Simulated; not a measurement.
# The gap of AlP as spectra show it

AlP, cubic, space group F4̄3m (No. 216), a = 5.451 Å. Calculated with the PBEsol functional (a plane-wave cutoff of 420 eV and 10 × 10 × 10 k-points); the density of states was taken on 16 × 16 × 16 k-points. Each shell's density of states is weighted with its atomic cross section and broadened (Gaussian of 0.15 eV, Lorentzian of 0.1 eV). The inverse spectrum is the broadened density of empty states without matrix elements.

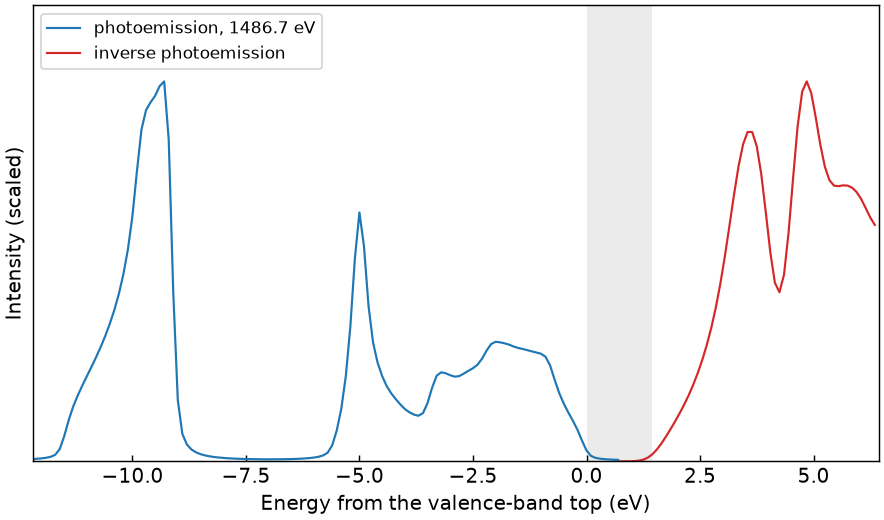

The levels leave a gap of 1.4 eV (shaded). Read at a tenth of each curve's maximum in the plot, the two spectra stand 2.2 eV apart: the photoemission edge lies 0.3 eV below the highest filled state and the inverse spectrum sets in 0.5 eV above the lowest empty state, since few states lie there. By the density of states the highest filled states are mostly P 3p (81 %) with Al 3p (16 %); the lowest empty ones are a mix of Al 3p (45 %), P 3s (14 %) and P 3p (12 %). Weighted with their cross sections, the filled states in the plot are a mix of P 3s (50 %), P 3p (32 %) and Al 3s (15 %).

PBEsol as a rule gives too small a gap.

The run (SCF, bands and DOS, PBEsol, AlP, 2 atoms, k-mesh 10×10×10, cutoff 420 eV, dense mesh 16×16×16) took 1.3 s on 4 threads of Intel Xeon Platinum 8581C at 2.10GHz (Emerald Rapids), shared host.
